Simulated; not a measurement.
## AgI: doping and the phonons

Wanted: phonon shifts of AgI against carrier density.

Program: an electronic-structure code. Level of theory: DFT LDA, scalar-relativistic, plane waves, PAW. Results are calculated unless marked as measured.

**1. The starting structure**

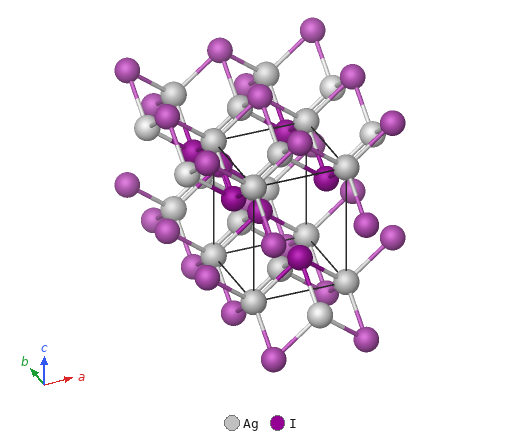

The starting structure, seen from a free direction (silver light grey, iodine purple). 1×2×1 cells are drawn. Some periodic images of atoms are drawn too.

**2. The cell as tabulated**

The cell keeps its given size, so that the results do not carry the functional's error in volume. The ions relax in it.

Input file input.yaml:

```yaml
crystal:
  lattice:
    - [4.58, 0.0, 0.0]
    - [0.0, 4.58, 0.0]
    - [0.0, 0.0, 6.0]
  atoms:
    - { symbol: Ag, position: [0.0, 0.0, 0.0] }
    - { symbol: Ag, position: [0.5, 0.5, 0.0] }
    - { symbol: I, position: [0.5, 0.0, 0.3] }
    - { symbol: I, position: [0.0, 0.5, 0.7] }
kpoints:
  mp_grid: { grid: [6, 6, 6] }
hamiltonian:
  xc: lda
scf:
  occupations: { method: gaussian, width: 0.02 }
output:
  forces: true
  stress: true
  eigenvalues: true
  populations: true
relax:
  adjacent_minimum: "off"
  f_tol: 0.001
  max_steps: 60
```

Run with:

```
$ dft run input.yaml --threads 4 --pin off --max-ram 8192MiB --backend cpu --events-out ev --progress --plain --runs-dir out
```

Numbers of over 12 decimals in the logs are rounded to 6 here.

The log of the run:

```text
Warning: output.stress: scf.convergence.dr2_threshold = 1e-9 eV (the default of a walk held to its f_tol) is looser than the 4e-10 eV advised for a printed stress (1e-10 eV for each atom of the cell: 4). What an SCF threshold leaves in a stress goes as its square root, and in the free energy as the threshold itself, and one threshold admits the most on a small cell: [figures from the program's tests cut] Every solve  [...]
Engine: dft, aarch64-unknown-linux-gnu
Pseudopotentials: kind: paw
Pseudopotential: Ag, paw, valence charge 19, recommended cutoff 420 eV (normal), Ag.paw
Pseudopotential: I, paw, valence charge 17, recommended cutoff 420 eV (normal), I.paw
Functional definition: SPW92
  exchange = slater_x
  correlation = pw_c
Crystal: 4 atoms, lattice volume = 125.858 Å³
Basis set: ecut = 420 eV, 2469 PW (Γ)
Bands: 44, of which v1, the nominal top of the filled ones, is band 36 counted from 1 (35 counted from 0)
Symmetry: 16 space group operations
Space group: P4/nmm (ITA 129), of the structure as read, at distance tolerance 5.0e-5 Å
k-points: 40 of 216
Non-local potential: Ag, projectors of the file, l = 0: 3, l = 1: 2, l = 2: 2, l = 3: 1
Non-local potential: I, projectors of the file, l = 0: 2, l = 1: 2, l = 2: 2, l = 3: 2
PAW form: soft (Blöchl's): semilocal exchange-correlation on the pseudo side does not see the compensation charge
PAW frozen core: Ag, regenerated for the run's functional, and the local potential with it (the file was generated under x = pbe(κ = 0.804, μ = 0.219515), c = pbe(β = 0.066725))
PAW frozen core: I, regenerated for the run's functional, and the local potential with it (the file was generated under x = pbe(κ = 0.804, μ = 0.219515), c = pbe(β = 0.066725))
PAW one-centre angular grid: Ag, 590 points (default); XC on 64 Gauss nodes
PAW one-centre angular grid: I, 590 points (default); XC on 64 Gauss nodes
Initial density: superposition of atomic densities (neutral atoms: chi_scale 0, normalization atom), corrected by the library's trained network
Initial wavefunctions: pseudopotential atomic-orbital guess
Functional: x = slater, c = lda
SCF iter   1: F=—  HF=-29628.455841 eV  |F-HF|=—  |Δ(HF+E_count)|=         —  Δρ=7.37e-3  dr2=5.38e-2  ethr=1.77e-3  ⟨swp⟩=8.1  Hψ=7630  notcnv=0  defer=1
preconditioner: auto → Resta (q_TF=auto, 2.486 Å⁻¹)  ε∞=5.3  [insulator: Δε(μ)=1.002 eV  Ē_g=9.523 eV  σ=0.020 eV  W_gap=1.00  n_scr=28 (ndim 8)  ℏωp=19.9 eV  f_vac=0.142  D(μ)=0.00/eV (n_scr^D=0)  ε∞_Penn≈5.3]
SCF iter   2: F=—  HF=-29628.441355 eV  |F-HF|=—  |Δ(HF+E_count)|=   1.45e-2  Δρ=2.81e-3  dr2=7.41e-3  ethr=7.47e-5  ⟨swp⟩=2.0  Hψ=2919  notcnv=0  defer=113
SCF iter   3: F=—  HF=-29628.439777 eV  |F-HF|=—  |Δ(HF+E_count)|=   1.58e-3  Δρ=1.19e-3  dr2=1.48e-3  ethr=1.03e-5  ⟨swp⟩=2.0  Hψ=1881  notcnv=0  defer=113
SCF iter   4: F=—  HF=-29628.439550 eV  |F-HF|=—  |Δ(HF+E_count)|=   2.27e-4  Δρ=2.07e-4  dr2=7.48e-5  ethr=2.05e-6  ⟨swp⟩=2.0  Hψ=2231  notcnv=0  defer=113
SCF iter   5: F=—  HF=-29628.439557 eV  |F-HF|=—  |Δ(HF+E_count)|=   7.76e-6  Δρ=6.21e-5  dr2=8.97e-6  ethr=1.04e-7  ⟨swp⟩=1.5  Hψ=1859  notcnv=0  defer=113
SCF iter   6: F=—  HF=-29628.439560 eV  |F-HF|=—  |Δ(HF+E_count)|=   2.84e-6  Δρ=1.68e-5  dr2=5.82e-7  ethr=1.25e-8  ⟨swp⟩=2.2  Hψ=2302  notcnv=0  defer=113
SCF iter   7: F=-29628.439561 eV  HF=-29628.439561 eV  |F-HF|=1.08e-8  |Δ(HF+E_count)|=   3.32e-7  Δρ=4.42e-6  dr2=3.53e-8  ethr=1.39e-10  ⟨swp⟩=11.3  Hψ=7870  notcnv=0
SCF 1 converged in 7 iterations: F = -29628.439561 eV  dr2 = 3.53e-8
  greatest PAW one-centre occupation: 1.002 electrons in one spin orbital (limit 2), on the Ag atom at site 1 (counted from 0), in its partial waves of l = 0
relax step   1: F+E_penalty+E_count = -29628.43956057 eV  Δ(F+E_penalty+E_count) = +0.000e0 eV  max|allowed force component| = 6.786e-1 eV/Å  Δτ_max = 0.0000 Å  (7 SCF iters, dr2 threshold 1.00e-7 eV, accepted)
Initial density: handed on by an earlier stage of this run
Initial wavefunctions: those handed on with the density
iter 1 solved again at ethr=2.58e-4 eV; its pass at ethr=3.10e-3 eV (dr2=1.86e-1 eV) is discarded
SCF iter   1: F=—  HF=-29628.549682 eV  |F-HF|=—  |Δ(HF+E_count)|=         —  Δρ=9.94e-3  dr2=1.72e-1  ethr=2.58e-4  ⟨swp⟩=1.1  Hψ=7177  notcnv=0  defer=103
preconditioner: auto → Resta (q_TF=auto, 2.486 Å⁻¹)  ε∞=5.1  [insulator: Δε(μ)=1.347 eV  Ē_g=9.796 eV  σ=0.020 eV  W_gap=1.00  n_scr=28 (ndim 8)  ℏωp=19.9 eV  f_vac=0.190  D(μ)=0.00/eV (n_scr^D=0)  ε∞_Penn≈5.1]
SCF iter   2: F=—  HF=-29628.506064 eV  |F-HF|=—  |Δ(HF+E_count)|=   4.36e-2  Δρ=4.52e-3  dr2=2.61e-2  ethr=2.38e-4  ⟨swp⟩=2.9  Hψ=3108  notcnv=0  defer=105
SCF iter   3: F=—  HF=-29628.498751 eV  |F-HF|=—  |Δ(HF+E_count)|=   7.31e-3  Δρ=1.42e-3  dr2=1.90e-3  ethr=3.63e-5  ⟨swp⟩=3.0  Hψ=3164  notcnv=0  defer=112
SCF iter   4: F=—  HF=-29628.498529 eV  |F-HF|=—  |Δ(HF+E_count)|=   2.21e-4  Δρ=4.85e-4  dr2=3.04e-4  ethr=2.64e-6  ⟨swp⟩=2.0  Hψ=2419  notcnv=0  defer=113
SCF iter   5: F=—  HF=-29628.498495 eV  |F-HF|=—  |Δ(HF+E_count)|=   3.48e-5  Δρ=1.35e-4  dr2=3.06e-5  ethr=4.23e-7  ⟨swp⟩=2.0  Hψ=2342  notcnv=0  defer=113
SCF iter   6: F=-29628.498500 eV  HF=-29628.498501 eV  |F-HF|=2.43e-7  |Δ(HF+E_count)|=   6.01e-6  Δρ=4.70e-5  dr2=2.46e-6  ethr=4.00e-8  ⟨swp⟩=11.7  Hψ=7494  notcnv=0
SCF 2 converged in 6 iterations: F = -29628.498500 eV  dr2 = 2.46e-6
relax step   2: F+E_penalty+E_count = -29628.49850027 eV  Δ(F+E_penalty+E_count) = -5.894e-2 eV  max|allowed force component| = 4.218e-1 eV/Å  Δτ_max = 0.1950 Å  (6 SCF iters, dr2 threshold 2.88e-5 eV, accepted)
SCF iter   1: F=—  HF=-29628.536753 eV  |F-HF|=—  |Δ(HF+E_count)|=         —  Δρ=4.75e-3  dr2=3.23e-2  ethr=3.96e-4  ⟨swp⟩=4.6  Hψ=4193  notcnv=0  defer=115
preconditioner: auto → Resta (q_TF=auto, 2.486 Å⁻¹)  ε∞=5.1  [insulator: Δε(μ)=1.246 eV  Ē_g=9.773 eV  σ=0.020 eV  W_gap=1.00  n_scr=28 (ndim 8)  ℏωp=19.9 eV  f_vac=0.167  D(μ)=0.00/eV (n_scr^D=0)  ε∞_Penn≈5.1]
SCF iter   2: F=—  HF=-29628.527950 eV  |F-HF|=—  |Δ(HF+E_count)|=   8.80e-3  Δρ=1.89e-3  dr2=5.17e-3  ethr=4.48e-5  ⟨swp⟩=3.0  Hψ=3414  notcnv=0  defer=115
SCF iter   3: F=—  HF=-29628.526663 eV  |F-HF|=—  |Δ(HF+E_count)|=   1.29e-3  Δρ=6.16e-4  dr2=2.84e-4  ethr=7.18e-6  ⟨swp⟩=2.1  Hψ=2972  notcnv=0  defer=115
SCF iter   4: F=—  HF=-29628.526670 eV  |F-HF|=—  |Δ(HF+E_count)|=   7.26e-6  Δρ=2.40e-4  dr2=5.75e-5  ethr=3.94e-7  ⟨swp⟩=2.2  Hψ=2687  notcnv=0  defer=115
SCF iter   5: F=-29628.526664 eV  HF=-29628.526665 eV  |F-HF|=6.88e-7  |Δ(HF+E_count)|=   5.17e-6  Δρ=4.91e-5  dr2=4.99e-6  ethr=1.54e-8  ⟨swp⟩=10.8  Hψ=8153  notcnv=0
SCF 3 converged in 5 iterations: F = -29628.526664 eV  dr2 = 4.99e-6
relax step   3: F+E_penalty+E_count = -29628.52666448 eV  Δ(F+E_penalty+E_count) = -2.816e-2 eV  max|allowed force component| = 5.959e-2 eV/Å  Δτ_max = 0.0795 Å  (5 SCF iters, dr2 threshold 1.11e-5 eV, accepted)
[...]
relax step   4: F+E_penalty+E_count = -29628.52728621 eV  Δ(F+E_penalty+E_count) = -6.217e-4 eV  max|allowed force component| = 3.295e-4 eV/Å  Δτ_max = 0.0103 Å  (5 SCF iters, dr2 threshold 2.22e-7 eV, accepted)
iter 1 solved again at ethr=3.87e-11 eV; its pass at ethr=3.10e-3 eV (dr2=2.79e-8 eV) is discarded
SCF iter   1: F=—  HF=-29628.527286 eV  |F-HF|=—  |Δ(HF+E_count)|=         —  Δρ=5.04e-6  dr2=2.78e-8  ethr=3.87e-11  ⟨swp⟩=1.0  Hψ=4480  notcnv=0
preconditioner: auto → Resta (q_TF=auto, 2.486 Å⁻¹)  ε∞=5.1  [insulator: Δε(μ)=1.265 eV  Ē_g=9.755 eV  σ=0.020 eV  W_gap=1.00  n_scr=28 (ndim 8)  ℏωp=19.9 eV  f_vac=0.168  D(μ)=0.00/eV (n_scr^D=0)  ε∞_Penn≈5.1]
SCF iter   2: F=—  HF=-29628.527286 eV  |F-HF|=—  |Δ(HF+E_count)|=   3.98e-9  Δρ=2.32e-6  dr2=8.39e-9  ethr=3.87e-11  ⟨swp⟩=3.0  Hψ=3199  notcnv=0
SCF iter   3: F=—  HF=-29628.527286 eV  |F-HF|=—  |Δ(HF+E_count)|=  6.18e-11  Δρ=1.06e-6  dr2=2.08e-9  ethr=1.16e-11  ⟨swp⟩=2.0  Hψ=2761  notcnv=0
SCF iter   4: F=-29628.527286 eV  HF=-29628.527286 eV  |F-HF|=2.55e-11  |Δ(HF+E_count)|=  1.64e-10  Δρ=2.67e-7  dr2=9.62e-11  ethr=1.39e-12  ⟨swp⟩=4.2  Hψ=5528  notcnv=0
SCF 5 converged in 4 iterations: F = -29628.527286 eV  dr2 = 9.62e-11
relax step   5: F+E_penalty+E_count = -29628.52728622 eV  Δ(F+E_penalty+E_count) = -7.130e-9 eV  max|allowed force component| = 3.263e-4 eV/Å  Δτ_max = 0.0000 Å  (4 SCF iters, accepted)
SCF converged after 4 iterations
Free energy (F): -29628.527286 eV
Harris-Foulkes:  -29628.527286 eV  (|F-HF|=2.55e-11)
Internal energy: -29628.527286 eV  (E = F + TS)
E sigma→0 (E₀):  -29628.527286 eV
Fermi energy:    8.172458 eV
--- Per-component energies (eV) ---
  E_band       = -1510.445755
  E_kinetic    = 1435.880648
  E_local      = -11279.019164  (includes V_loc(G=0)·N_el)
  E_nonlocal   = 6.164521
  E_hartree    = 5360.853889
  E_xc         = -619.468635
  E_vxc        = -723.306393  (∫ρ·V_xc dr)
  E_paw        = -16864.629633  (= ΣΔE_a)
  E_vpaw       = -1671.873711  (= ΣTr[D̂ρ^β])
  E_aug_tail   = 0.000602  (compensation charges beyond the density's cutoff)
  E_ewald      = -7671.321560
  E_core_change = 3.012045  (= ΣΔE_core)
  E_smearing   = -0.000000  (= −TS)
  E_closure    = 0.000000  (closes the sum)
  Σ components = -29628.527286   (vs F -29628.527286, Δ=0.00e0)
--- Forces (eV/Å), atoms counted from 1 ---
  atom   1  Ag     0.00000000     0.00000000    -0.00000000
  atom   2  Ag     0.00000000     0.00000000     0.00000000
  atom   3  I     -0.00000000     0.00000000    -0.00032628
  atom   4  I     -0.00000000     0.00000000     0.00032628
  max |Σ_I F_I| component: 5.26e-18 eV/Å
--- Stress (GPa, compression-positive) ---
       -2.278996       0.000000       0.000000
        0.000000      -2.278996       0.000000
        0.000000       0.000000      -0.881565
  P = ⅓ Tr σ = -1.8132 GPa (-18.132 kbar)
--- Band table (eV; the first three rows and the last of 40) ---
  k-point 0: bands = [... 32 lower, 5.6102, 7.0630, 7.5401, 7.5401, 8.8046, 10.5815, 11.2020, 12.8744, ... 4 higher]
  k-point 1: bands = [... 32 lower, 5.6848, 6.8838, 7.4250, 7.4250, 9.2307, 10.6491, 11.2896, 13.0097, ... 4 higher]
  k-point 2: bands = [... 32 lower, 5.8703, 6.6604, 7.1633, 7.1633, 10.1120, 10.8300, 11.4098, 12.4520, ... 4 higher]
  k-point 39: bands = [... 32 lower, 5.1021, 5.1021, 5.7080, 5.7080, 12.2992, 12.2992, 12.6725, 12.6725, ... 4 higher]
--- Relaxed structure (5 steps of the walk, 5 accepted, 0 SCFs on fresh bases) ---
  F+E_penalty+E_count = -29628.52728622 eV   max|allowed force component| = 3.263e-4 eV/Å
  atoms:
    - { symbol: Ag, position: [0, 0, 0.0] }
    - { symbol: Ag, position: [0.5, 0.5, 0.0] }
    - { symbol: I, position: [0.5, 0, 0.279034] }
    - { symbol: I, position: [0, 0.5, 0.720966] }
--- Löwdin populations: 4 sites ---
  site symbol       q [e]
     0     Ag     18.5561
     1     Ag     18.5561
     2      I     17.2881
     3      I     17.2881
  spilling = 0.004329 (of n_electrons = 72.000000)
```

Elapsed: 12 s, on 4 threads of Arm Neoverse V2, shared host; peak memory 0.53 GiB.

Relaxation path:

```csv
step,energy less that of the first step (eV),largest force component (eV/Å)
1,0.0000,0.6786
2,-0.0589,0.4218
3,-0.0871,0.0596
4,-0.0877,0.0003
5,-0.0877,0.0003
```

The run keeps the 16 symmetry operations that it works with, so distortions that break them were not tested.

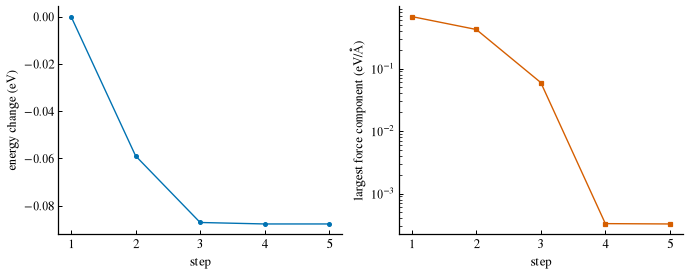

Energy and largest force along the relaxation.

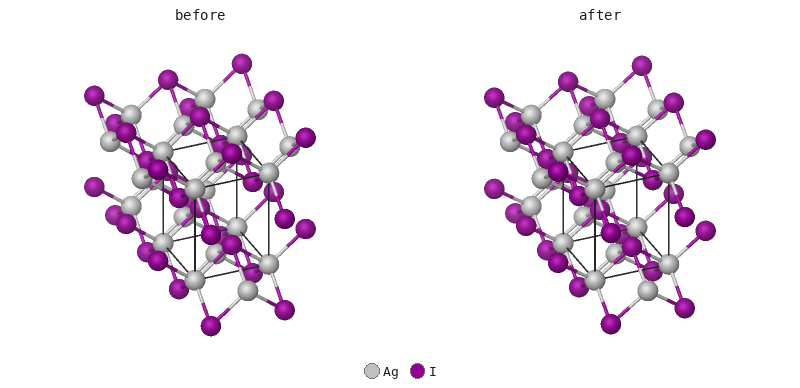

Before and after, at one scale.

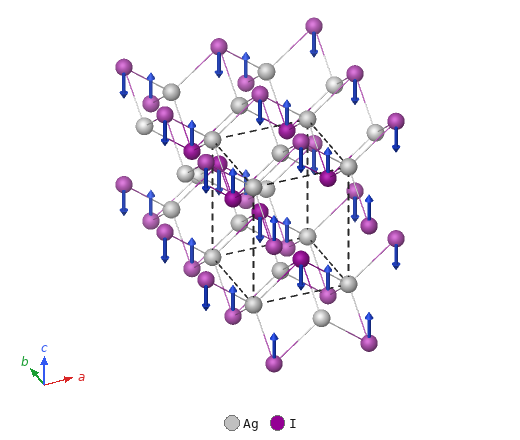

Displacements in the relaxation, exaggerated; the longest in the cell stands for 0.13 Å. 1×2×1 cells are drawn. Some periodic images of atoms are drawn too.

The atoms that moved most (Å):

```csv
atom,dx,dy,dz,length
I4,0.000,0.000,0.126,0.126
I3,0.000,0.000,-0.126,0.126
```

This step gave:

- free energy: -29628.5273 eV
- pressure: -1.813 GPa
- energy per atom: -7407.1318 eV
- volume per atom: 31.46 Å³
- VBM k: 0, 0, 0
- CBM k: 0, 0, 0
- gap on the ground-state mesh: 1.265 eV
- direct gap on the ground-state mesh: 1.265 eV

The relaxation ends 22 meV an atom lower, with a largest force component of 3.3e-4 eV/Å.

**3. Ground state, charge -0.4 e/cell**

A self-consistent run at this geometry gives its density, potential and energy.

Input file input.yaml:

```yaml
crystal:
  lattice:
    - [4.58, 0.0, 0.0]
    - [0.0, 4.58, 0.0]
    - [0.0, 0.0, 6.0]
  atoms:
    - { symbol: Ag, position: [0.0, 0.0, 0.0] }
    - { symbol: Ag, position: [0.5, 0.5, 0.0] }
    - { symbol: I, position: [0.5, 0.0, 0.2790336856] }
    - { symbol: I, position: [0.0, 0.5, 0.7209663144] }
total_charge: -0.4
kpoints:
  mp_grid: { grid: [8, 8, 6] }
hamiltonian:
  xc: lda
scf:
  occupations: { method: fermi_dirac, width: 0.1 }
  n_extra_bands: 10
output:
  forces: true
  stress: true
  eigenvalues: true
  populations: true
```

The log of the run:

```text
[...]
Crystal: 4 atoms, lattice volume = 125.858 Å³
Basis set: ecut = 420 eV, 2469 PW (Γ)
Bands: 47, of which v1, the nominal top of the filled ones, is band 36 counted from 1 (35 counted from 0)
Symmetry: 16 space group operations
[...]
k-points: 60 of 384
[...]
SCF iter   1: F=—  HF=-29625.140040 eV  |F-HF|=—  |Δ(HF+E_count)|=         —  Δρ=3.57e-2  dr2=1.81e0  ethr=1.77e-3  ⟨swp⟩=9.9  Hψ=13612  notcnv=0  defer=42
[...]
SCF iter   8: F=-29624.605858 eV  HF=-29624.605858 eV  |F-HF|=4.76e-9  |Δ(HF+E_count)|=   5.43e-8  Δρ=3.48e-6  dr2=1.90e-8  ethr=1.38e-10  ⟨swp⟩=12.3  Hψ=12815  notcnv=0
SCF 1 converged in 8 iterations: F = -29624.605858 eV  dr2 = 1.90e-8
[...]
SCF converged after 8 iterations
Free energy (F): -29624.605858 eV
[...]
Internal energy: -29624.568051 eV  (E = F + TS)
E sigma→0 (E₀):  -29624.586955 eV
Entropy (-TS):   -0.037807 eV (-9.452 meV/atom)
Fermi energy:    10.112808 eV
[...]
--- Forces (eV/Å), atoms counted from 1 ---
  atom   1  Ag     0.00000000     0.00000000     0.00000000
  atom   2  Ag     0.00000000     0.00000000     0.00000000
  atom   3  I      0.00000000     0.00000000     0.37497825
  atom   4  I      0.00000000     0.00000000    -0.37497825
  max |Σ_I F_I| component: 1.11e-16 eV/Å
--- Stress (GPa, compression-positive) ---
       -0.831610       0.000000       0.000000
        0.000000      -0.831610       0.000000
        0.000000       0.000000       0.782846
  P = ⅓ Tr σ = -0.2935 GPa (-2.935 kbar)
--- Band table (eV; the first three rows and the last of 60) ---
  k-point 0: bands = [... 32 lower, 5.5841, 7.0336, 7.5244, 7.5244, 8.7357, 10.5329, 11.1216, 12.8255, ... 7 higher]
  k-point 1: bands = [... 32 lower, 5.6596, 6.8540, 7.4072, 7.4072, 9.1678, 10.6019, 11.2104, 12.9622, ... 7 higher]
  k-point 2: bands = [... 32 lower, 5.8483, 6.6349, 7.1402, 7.1402, 10.0606, 10.7888, 11.3331, 12.3603, ... 7 higher]
  k-point 59: bands = [... 32 lower, 5.0646, 5.0646, 5.7009, 5.7009, 12.2715, 12.2715, 12.6193, 12.6193, ... 7 higher]
--- Löwdin populations: 4 sites ---
  site symbol       q [e]
     0     Ag     18.6702
     1     Ag     18.6702
     2      I     17.3570
     3      I     17.3570
  spilling = 0.004774 (of n_electrons = 72.400000)
```

Elapsed: 5.5 s, on 4 threads; peak memory 0.58 GiB.

Numbers from this step:

* free energy: -29624.6059 eV
* energy at zero smearing: -29624.5870 eV
* smearing term TS: 0.03781 eV
* energy per atom: -7406.1467 eV

Force by atom:

```csv
atom,x (eV/Å),y (eV/Å),z (eV/Å),size
Ag1,0.000,0.000,0.000,0.000
Ag2,0.000,0.000,0.000,0.000
I3,0.000,0.000,0.375,0.375
I4,0.000,0.000,-0.375,0.375
```

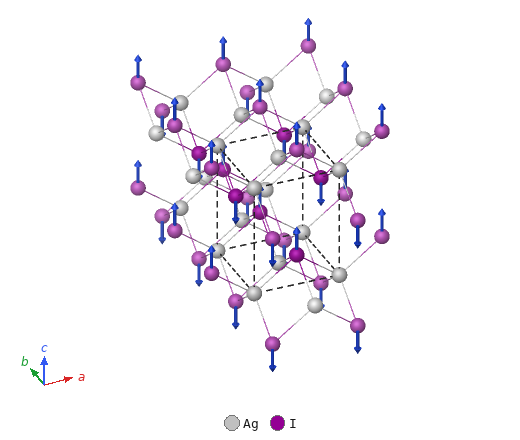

Force as arrows, the longest 0.375 eV/Å. 1×2×1 cells are drawn. Some periodic images of atoms are drawn too.

The largest force, 0.37 eV/Å, shows that the atoms would still move at this level, mesh and basis.

[end of part 1 of 3]

[Launcher and loader lines and one remark on files are left out of these logs.]

[Logs are printed without paths, hosts, clocks, repeated set-up lines and the standing remarks that a program may print on its own settings, such as how far it seeks lower states.]

[Hosts, paths, dates, database ids (printed as entryN), source tags and the programs' standing remarks are cut or masked in the printed files.]
